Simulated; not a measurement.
**Quasi-harmonic thermodynamics of AgBr (Fm-3m)**

How much does AgBr expand with temperature?

Measurements to reproduce:
- volume expansion coefficient 102.3 1e-6/K near room temperature (given in “Descriptors for thermal expansion in solids”, 2017, arXiv:1701.03966)

Calculated with an electronic-structure code; DFT RPBE, scalar-relativistic, plane waves, PAW.

The database entry behind the starting cell differs from later determinations by our own check (about 0.6 % short of the room-temperature cell), so it need not match the best structure at ambient conditions.

## Step 1: Set-up

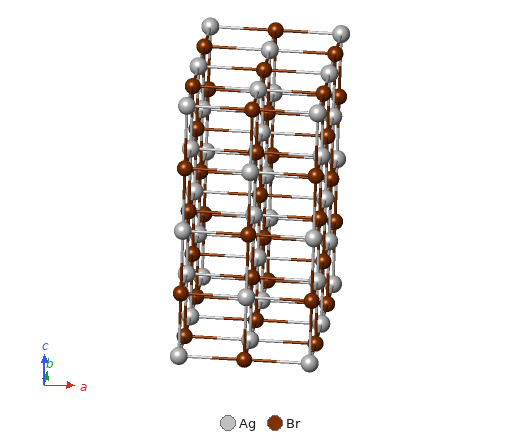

The cell as given, slightly off an axis (silver light grey, bromine brown). 1×2×2 cells are drawn. This picture shows the conventional cell, with its axes. Some periodic images of atoms are drawn too.

## Step 2: A first coarse run

A cheap single point shows whether the cell is a metal or an insulator and how far it is from rest; that sets the k-mesh and the occupations of what follows.

Input file input.yaml:

```yaml
crystal:
  lattice:
    - [0.0, 2.87015, 2.87015]
    - [2.87015, 0.0, 2.87015]
    - [2.87015, 2.87015, 0.0]
  atoms:
    - { symbol: Ag, position: [0.0, 0.0, 0.0] }
    - { symbol: Br, position: [0.5, 0.5, 0.5] }
kpoints:
  mp_grid: { grid: [6, 6, 6] }
hamiltonian:
  xc: rpbe
scf:
  occupations: { method: gaussian, width: 0.1 }
output:
  forces: true
  stress: true
  eigenvalues: true
```

Launch:

```bash
dft run input.yaml --threads 4 --pin off --max-ram 8192MiB --backend cpu --events-out ev --progress --plain --runs-dir out
```

Numbers of over 12 decimals in the logs are rounded to 6 here.

Output:

```text
Engine: dft, x86_64-unknown-linux-gnu
Pseudopotentials: kind: paw
Pseudopotential: Ag, paw, valence charge 19, recommended cutoff 420 eV (normal), Ag.paw
Pseudopotential: Br, paw, valence charge 7, recommended cutoff 420 eV (normal), Br.paw
Functional definition: RPBE
  parameter kappa = 0.804
  parameter beta = 0.066725
  exchange = rpbe_x(kappa = kappa, mu = beta*pi^2/3)
  correlation = pbe_c(beta = beta)
Crystal: 2 atoms, lattice volume = 47.287 Å³
Basis set: ecut = 420 eV, 941 PW (Γ), exchange–correlation on 60×60×60 points (8 copies of the dense FFT grid, shifted against one another)
Bands: 17, of which v1, the nominal top of the filled ones, is band 13 counted from 1 (12 counted from 0)
Symmetry: 48 space group operations
Space group: Fm-3m (ITA 225), of the structure as read, at distance tolerance 3.6e-5 Å
k-points: 16 of 216
Non-local potential: Ag, projectors of the file, l = 0: 3, l = 1: 2, l = 2: 2, l = 3: 1
Non-local potential: Br, projectors of the file, l = 0: 2, l = 1: 2, l = 2: 2
PAW form: soft (Blöchl's): semilocal exchange-correlation on the pseudo side does not see the compensation charge
PAW frozen core: Ag, regenerated for the run's functional, and the local potential with it (the file was generated under x = pbe(κ = 0.804, μ = 0.219515), c = pbe(β = 0.066725))
PAW frozen core: Br, regenerated for the run's functional, and the local potential with it (the file was generated under x = pbe(κ = 0.804, μ = 0.219515), c = pbe(β = 0.066725))
PAW one-centre angular grid: Ag, 590 points (default); XC on 64 Gauss nodes
PAW one-centre angular grid: Br, 110 points (default); XC on 64 Gauss nodes
Initial density: superposition of atomic densities (neutral atoms: chi_scale 0, normalization atom), corrected by the library's trained network
Initial wavefunctions: pseudopotential atomic-orbital guess
Functional: x = rpbe, c = pbe(β = 0.066725)
SCF iter   1: F=—  HF=-10388.607007 eV  |F-HF|=—  |Δ(HF+E_count)|=         —  Δρ=3.81e-3  dr2=6.65e-3  ethr=1.77e-3  ⟨swp⟩=5.6  Hψ=1285  notcnv=0
preconditioner: auto → none  [insulator: Δε(μ)=0.873 eV  Ē_g=10.732 eV  σ=0.100 eV  W_gap=1.00  n_scr=14 (ndim 8)  ℏωp=22.9 eV  f_vac=0.022  D(μ)=0.00/eV (n_scr^D=0)  ε∞_Penn≈5.6]
SCF iter   2: F=—  HF=-10388.607707 eV  |F-HF|=—  |Δ(HF+E_count)|=   7.00e-4  Δρ=1.89e-3  dr2=1.17e-3  ethr=2.56e-5  ⟨swp⟩=3.0  Hψ=603  notcnv=0
SCF iter   3: F=—  HF=-10388.607480 eV  |F-HF|=—  |Δ(HF+E_count)|=   2.27e-4  Δρ=7.07e-4  dr2=1.58e-4  ethr=4.50e-6  ⟨swp⟩=2.6  Hψ=445  notcnv=0
SCF iter   4: F=—  HF=-10388.607512 eV  |F-HF|=—  |Δ(HF+E_count)|=   3.23e-5  Δρ=2.26e-4  dr2=2.10e-5  ethr=6.08e-7  ⟨swp⟩=2.2  Hψ=402  notcnv=0
SCF iter   5: F=—  HF=-10388.607530 eV  |F-HF|=—  |Δ(HF+E_count)|=   1.73e-5  Δρ=2.64e-5  dr2=3.28e-7  ethr=8.06e-8  ⟨swp⟩=2.2  Hψ=382  notcnv=0
SCF iter   6: F=-10388.607530 eV  HF=-10388.607530 eV  |F-HF|=5.54e-9  |Δ(HF+E_count)|=   4.15e-7  Δρ=3.47e-6  dr2=4.31e-9  ethr=3.85e-10  ⟨swp⟩=6.9  Hψ=1350  notcnv=0
SCF 1 converged in 6 iterations: F = -10388.607530 eV  dr2 = 4.31e-9
  greatest PAW one-centre occupation: 0.999 electrons in one spin orbital (limit 2), on the Ag atom at site 0 (counted from 0), in its partial waves of l = 1
SCF converged after 6 iterations
Free energy (F): -10388.607530 eV
Harris-Foulkes:  -10388.607530 eV  (|F-HF|=5.54e-9)
Internal energy: -10388.607530 eV  (E = F + TS)
E sigma→0 (E₀):  -10388.607530 eV
Fermi energy:    8.761169 eV
--- Per-component energies (eV) ---
  E_band       = -357.921623
  E_kinetic    = 662.287475
  E_local      = -3326.091300  (includes V_loc(G=0)·N_el)
  E_nonlocal   = 152.531118
  E_hartree    = 1458.518150
  E_xc         = -448.611886
  E_vxc        = -335.916908  (∫ρ·V_xc dr)
  E_paw        = -6165.752779  (= ΣΔE_a)
  E_vpaw       = -427.771293  (= ΣTr[D̂ρ^β])
  E_aug_tail   = 0.000333  (compensation charges beyond the density's cutoff)
  E_ewald      = -2721.318514
  E_core_change = -0.170128  (= ΣΔE_core)
  E_smearing   = -0.000000  (= −TS)
  E_closure    = 0.000000  (closes the sum)
  Σ components = -10388.607530   (vs F -10388.607530, Δ=0.00e0)
--- Forces (eV/Å), atoms counted from 1 ---
  atom   1  Ag    -0.00000000    -0.00000000    -0.00000000
  atom   2  Br     0.00000000    -0.00000000    -0.00000000
  max |Σ_I F_I| component: 9.53e-31 eV/Å
--- Stress (GPa, compression-positive) ---
        5.139184       0.000000      -0.000000
        0.000000       5.139184       0.000000
        0.000000       0.000000       5.139184
  P = ⅓ Tr σ = 5.1392 GPa (51.392 kbar)
--- Band table (eV; the first three rows and the last of 16) ---
  k-point 0: bands = [... 9 lower, 5.5538, 6.3916, 6.3916, 6.3916, 9.1715, 18.3117, 18.3117, 18.3117]
  k-point 1: bands = [... 9 lower, 5.6261, 6.0237, 7.0993, 7.0993, 10.4512, 16.4923, 17.5665, 17.5665]
  k-point 2: bands = [... 9 lower, 5.7765, 6.1066, 7.9562, 7.9562, 11.9734, 15.1004, 15.8876, 15.8876]
  k-point 15: bands = [... 9 lower, 5.9628, 5.9709, 6.0376, 6.7194, 11.4452, 15.7157, 16.6535, 16.7381]
```

The job ended after 0.31 s (4 threads of Intel Xeon 6975P-C (Granite Rapids), shared host; peak memory 0.36 GiB; 0.7 s of CPU time).

This step gave:

```yaml
pressure: 5.139 GPa
gap_on_the_k_mesh: 0.8446 eV
volume_per_atom: 23.64 Å³
```

The start is under 5.1 GPa at this level and looks like an insulator or semiconductor on this mesh.

## Step 3: Finding the static equilibrium

The vibrations must be taken about the equilibrium of this functional, not about the starting cell, so the structure is relaxed.

input.yaml, the sections that differ from step 2:

```yaml
kpoints:
  mp_grid: { grid: [8, 8, 8] }
scf:
  occupations: { method: gaussian, width: 0.02 }
relax:
  adjacent_minimum: "off"
  f_tol: 0.005
  max_steps: 80
  cell: { stress_tol: 0.05 }
# crystal, hamiltonian, output: as in step 2
```

Output:

```text
[...]
Crystal: 2 atoms, lattice volume = 47.287 Å³
Basis set: ecut = 420 eV, 941 PW (Γ), exchange–correlation on 60×60×60 points (8 copies of the dense FFT grid, shifted against one another)
Bands: 17, of which v1, the nominal top of the filled ones, is band 13 counted from 1 (12 counted from 0)
Symmetry: 48 space group operations
[...]
k-points: 29 of 512
[...]
SCF iter   1: F=—  HF=-10388.608069 eV  |F-HF|=—  |Δ(HF+E_count)|=         —  Δρ=3.79e-3  dr2=6.54e-3  ethr=1.77e-3  ⟨swp⟩=5.2  Hψ=2457  notcnv=0
[...]
SCF iter   6: F=-10388.608598 eV  HF=-10388.608598 eV  |F-HF|=5.41e-9  |Δ(HF+E_count)|=   3.79e-7  Δρ=3.25e-6  dr2=3.82e-9  ethr=3.85e-10  ⟨swp⟩=6.1  Hψ=2359  notcnv=0
SCF 1 converged in 6 iterations: F = -10388.608598 eV  dr2 = 3.82e-9
[...]
relax step   1: F+E_penalty+E_count = -10388.60859818 eV  Δ(F+E_penalty+E_count) = +0.000e0 eV  max|allowed force component| = 2.340e-29 eV/Å  Δτ_max = 0.0000 Å  P = +5.122 GPa  Ω = 47.287 Å³  (6 SCF iters, dr2 threshold 1.00e-7 eV, accepted)
Crystal: 2 atoms, lattice volume = 54.015 Å³
Basis set: ecut = 420 eV, 1067 PW (Γ), exchange–correlation on 60×60×60 points (8 copies of the dense FFT grid, shifted against one another)
[...]
iter 1 solved again at ethr=4.32e-5 eV; its pass at ethr=3.10e-3 eV (dr2=1.12e-2 eV) is discarded
[...]
SCF iter   6: F=-10388.698743 eV  HF=-10388.698743 eV  |F-HF|=6.03e-8  |Δ(HF+E_count)|=   3.90e-6  Δρ=6.29e-6  dr2=1.63e-8  ethr=7.69e-10  ⟨swp⟩=7.0  Hψ=2462  notcnv=0
SCF 2 converged in 6 iterations: F = -10388.698743 eV  dr2 = 1.63e-8
[...]
relax step   2: F+E_penalty+E_count = -10388.69874295 eV  Δ(F+E_penalty+E_count) = -9.014e-2 eV  max|allowed force component| = 2.077e-29 eV/Å  Δτ_max = 0.0000 Å  P = -0.066 GPa  Ω = 54.015 Å³  energy of the carried Pulay correction = -1.461e-3 eV  (6 SCF iters, dr2 threshold 2.00e-7 eV, accepted)
Crystal: 2 atoms, lattice volume = 53.917 Å³
[...]
SCF iter   4: F=-10388.698787 eV  HF=-10388.698787 eV  |F-HF|=1.74e-9  |Δ(HF+E_count)|=   1.06e-8  Δρ=4.18e-6  dr2=5.18e-9  ethr=4.18e-11  ⟨swp⟩=5.0  Hψ=1806  notcnv=0
SCF 3 converged in 4 iterations: F = -10388.698787 eV  dr2 = 5.18e-9
relax step   3: F+E_penalty+E_count = -10388.69878690 eV  Δ(F+E_penalty+E_count) = -4.395e-5 eV  max|allowed force component| = 4.207e-30 eV/Å  Δτ_max = 0.0000 Å  P = -0.016 GPa  Ω = 53.917 Å³  energy of the carried Pulay correction = -1.442e-3 eV  (4 SCF iters, dr2 threshold 1.09e-8 eV, accepted)
[...]
SCF iter   6: F=-10388.699735 eV  HF=-10388.699735 eV  |F-HF|=5.09e-11  |Δ(HF+E_count)|=   1.15e-8  Δρ=1.38e-7  dr2=9.58e-12  ethr=1.00e-12  ⟨swp⟩=7.0  Hψ=2470  notcnv=0
SCF 4 converged in 6 iterations: F = -10388.699735 eV  dr2 = 9.58e-12
relax step   4: F+E_penalty+E_count = -10388.69973550 eV  Δ(F+E_penalty+E_count) = -9.486e-4 eV  max|allowed force component| = 6.179e-30 eV/Å  Δτ_max = 0.0000 Å  P = -0.036 GPa  Ω = 53.917 Å³  stress off target by 3.60e-2 GPa  SCF on the basis re-selected at this cell (its energy is not comparable with the rows above)  (6 SCF iters)
basis re-selected at this cell: Δ(F+E_penalty+E_count) = -9.486e-4 eV, ΔP = -0.020 GPa vs the last step (what re-selecting the basis moved, of the pressure what is left beyond the Pulay correction that the steps carried, after the strain that the cell walked since its last selection, with what the two solves' SCF thresholds leave and, on support functions, any second-order correction that the steps lacked; it is no m [...]
SCF converged after 6 iterations
Free energy (F): -10388.699735 eV
[...]
Internal energy: -10388.699735 eV  (E = F + TS)
E sigma→0 (E₀):  -10388.699735 eV
Fermi energy:    6.732329 eV
[...]
--- Stress (GPa, compression-positive) ---
       -0.035985       0.000000      -0.000000
        0.000000      -0.035985      -0.000000
       -0.000000      -0.000000      -0.035985
  P = ⅓ Tr σ = -0.0360 GPa (-0.360 kbar)
--- Band table (eV; the first three rows and the last of 29) ---
  k-point 0: bands = [... 9 lower, 3.9794, 4.7905, 4.7905, 4.7905, 7.1926, 16.3114, 16.3114, 16.3114]
  k-point 1: bands = [... 9 lower, 4.0093, 4.4549, 5.1415, 5.1415, 7.9154, 15.0585, 15.8801, 15.8801]
  k-point 2: bands = [... 9 lower, 4.0830, 4.3761, 5.6825, 5.6825, 9.1726, 13.5677, 14.6501, 14.6501]
  k-point 28: bands = [... 9 lower, 4.2644, 4.3918, 4.3918, 5.0962, 9.9828, 13.5308, 14.0711, 14.0711]
--- Relaxed structure (3 steps of the walk, 3 accepted, 1 SCFs on fresh bases) ---
  F+E_penalty+E_count = -10388.69973550 eV   max|allowed force component| = 6.179e-30 eV/Å   (the final SCF, on the basis selected at the relaxed cell)
  cell:  # Å, volume = 53.9171 Å³
    - [0, 2.998464, 2.998464]
    - [2.998464, 0, 2.998464]
    - [2.998464, 2.998464, 0]
  atoms:
    - { symbol: Ag, position: [0, 0, 0] }
    - { symbol: Br, position: [0.5, 0.5, 0.5] }
```

It took 1.4 s on 4 threads; peak memory 0.4 GiB; 4 s of CPU time.

Relaxation path:

| step | energy less that of the first step (eV) | largest force component (eV/Å) | pressure (GPa) | volume (Å³) |
| --- | --- | --- | --- | --- |
| 1 | 0.0000 | 0.0000 | 5.12 | 47.29 |
| 2 | -0.0901 | 0.0000 | -0.07 | 54.01 |
| 3 | -0.0902 | 0.0000 | -0.02 | 53.92 |
| 4* | -0.0911 | 0.0000 | -0.04 | 53.92 |

Relaxation steps marked * repeat the geometry before them on a plane-wave basis chosen anew for their cell, so energy and pressure can jump there.

The run keeps the 48 symmetry operations that it works with, so distortions that break them were not tested.

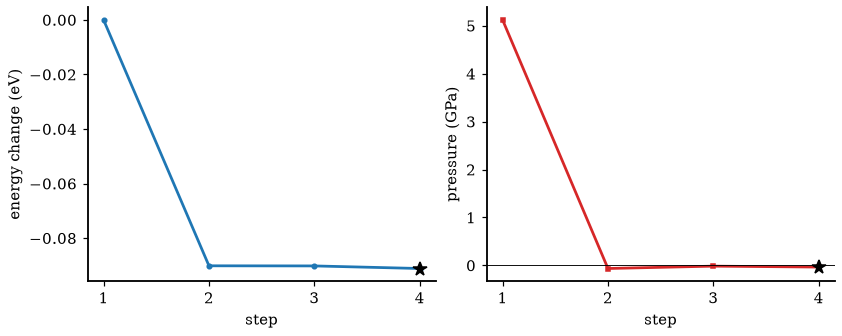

Energy and pressure along the relaxation. Stars mark steps on a basis chosen anew.

| conventional cell, symmetrised | before | after | change |
| --- | --- | --- | --- |
| a (Å) | 5.740 | 5.997 | +4.5 % |
| b (Å) | 5.740 | 5.997 | +4.5 % |
| c (Å) | 5.740 | 5.997 | +4.5 % |
| volume (Å³/atom) | 23.64 | 26.96 | +14.0 % |

Final coordinates:

```xyz
2
Lattice="0.0000 2.9985 2.9985 2.9985 0.0000 2.9985 2.9985 2.9985 0.0000" Properties=species:S:1:pos:R:3 pbc="T T T"
Ag    0.0000    0.0000    0.0000
Br    2.9985    2.9985    2.9985
```

This step gave:

```
pressure          : -0.03598 GPa
gap on the k-mesh : 0.9215 eV
volume per atom   : 26.96 Å³
```

The relaxation ends with a pressure of -0.04 GPa.

## Step 4: A second relaxation

The relaxation is run once more from where the first one ended, as the script does after a large change of volume or of the gap, with mesh and occupations reviewed.

Changes to input.yaml since step 3:

```diff
@@ -2,5 +2,5 @@
   lattice:
-    - [0.0, 2.87015, 2.87015]
-    - [2.87015, 0.0, 2.87015]
-    - [2.87015, 2.87015, 0.0]
+    - [0.0, 2.9984643764, 2.9984643764]
+    - [2.9984643764, 0.0, 2.9984643764]
+    - [2.9984643764, 2.9984643764, 0.0]
   atoms:
```

Output:

```text
[...]
Crystal: 2 atoms, lattice volume = 53.917 Å³
Basis set: ecut = 420 eV, 1067 PW (Γ), exchange–correlation on 60×60×60 points (8 copies of the dense FFT grid, shifted against one another)
Bands: 17, of which v1, the nominal top of the filled ones, is band 13 counted from 1 (12 counted from 0)
Symmetry: 48 space group operations
[...]
k-points: 29 of 512
[...]
k-point 28: bands = [... 9 lower, 4.2644, 4.3918, 4.3918, 5.0962, 9.9828, 13.5308, 14.0711, 14.0711]
--- Relaxed structure (1 steps of the walk, 1 accepted, 1 SCFs on fresh bases) ---
[...]
cell:  # Å, volume = 53.9171 Å³
    - [0.0, 2.9984643764, 2.9984643764]
    - [2.9984643764, 0.0, 2.9984643764]
    - [2.9984643764, 2.9984643764, 0.0]
  atoms:
    - { symbol: Ag, position: [0.0, 0.0, 0.0] }
    - { symbol: Br, position: [0.5, 0.5, 0.5] }
[key lines of the parts left out:]
SCF converged after 4 iterations
Free energy (F): -10388.699735 eV
Fermi energy:    6.732323 eV
P = ⅓ Tr σ = -0.0360 GPa (-0.360 kbar)
```

It took 0.83 s on 4 threads; peak memory 0.37 GiB.

Little changed from the start: no atom moved by 0.005 Å and no cell edge by 0.1 %.

(Part 1 of 3 ends here.)

[Logs are printed without paths, hosts, clocks, repeated set-up lines and the standing remarks that a program may print on its own settings, such as how far it seeks lower states.]

[Hosts, paths, dates, database ids (printed as entryN), source tags and the programs' standing remarks are cut or masked in the printed files.]

[A step with changed settings may run another functional than the one named; its input shows which.]
